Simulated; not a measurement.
# Infrared lines of AgI

AgI in the cubic space group Fm3̄m; a = 5.900 Å. The modes were computed with LDA by density-functional perturbation theory on 4 × 4 × 4 wavevectors, at the computed lattice constants. Each line is drawn with a width of 4 cm⁻¹, chosen for the plot; the lines are those of transverse modes, and the longitudinal ones of polar modes lie higher.

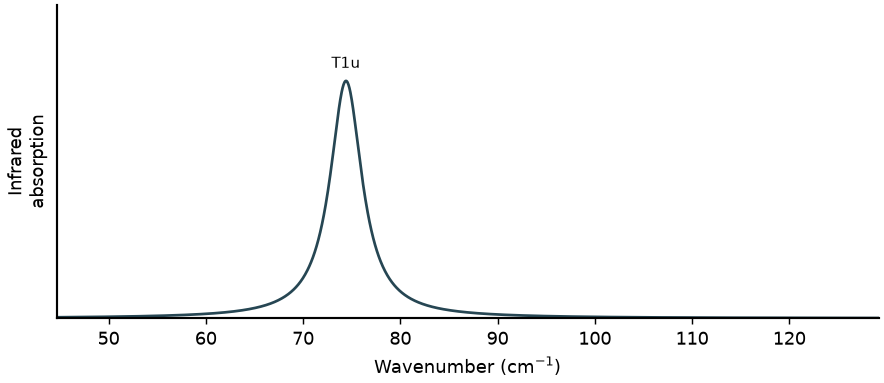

With two atoms in the primitive cell there are 3 optical modes. The two transverse ones lie at 74.4 cm⁻¹; the longitudinal one is lifted by its electric field. Away from the zone centre this structure has imaginary frequencies with LDA, so it isn't stable at this level.

The structure is taken as given: this run doesn't tell whether it is the form that the compound takes at room conditions.

Cost of the run (DFPT phonons, LDA, AgI, 2 atoms, k-mesh 12×12×12, cutoff 420 eV, q-mesh 4×4×4): 8.2 min of wall time on 4 threads of Arm Neoverse V1, shared host.
